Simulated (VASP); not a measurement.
# Atoms in YNi₂B₂C

YNi₂B₂C in the tetragonal space group I4/mmm; a = 3.515 Å and c = 9.541 Å. The picture shows the structure after relaxing cell and atoms with PBEsol+U with D3(BJ) dispersion in VASP.

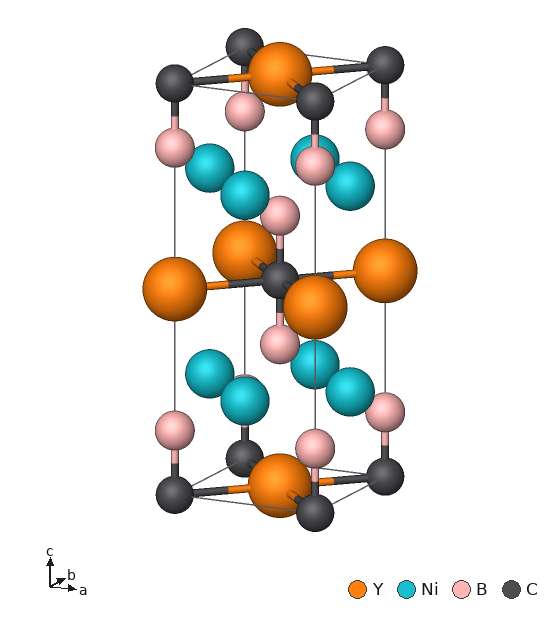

An atom on a face belongs half to this cell, one on an edge a quarter and one at a corner an eighth, since the neighbouring cells share it. That gives:

| element | place | drawn | share of each | atoms |
| --- | --- | --- | --- | --- |
| Y | on an edge | 4 | 1/4 | 1 |
| Y | on a face | 2 | 1/2 | 1 |
| Ni | on a face | 8 | 1/2 | 4 |
| B | on an edge | 8 | 1/4 | 2 |
| B | inside | 2 | 1 | 2 |
| C | at a corner | 8 | 1/8 | 1 |
| C | inside | 1 | 1 | 1 |

So the cell holds 2 Y, 4 Ni, 4 B and 2 C, which is two formula units of YNi₂B₂C.

Its volume is 117.87 Å³ and the atoms in it weigh 479.85 u, so the density is 479.85 × 1.6605 / 117.87 = 6.76 g/cm³.

Measured cost: 4.1 min on 8 MPI ranks of Intel Xeon 6975P-C (Granite Rapids), shared host (VASP, cell relaxation, PBEsol+U+D3(BJ), spin-polarised, YNi2B2C, 6 atoms, k-mesh 8×8×8, cutoff 520 eV).
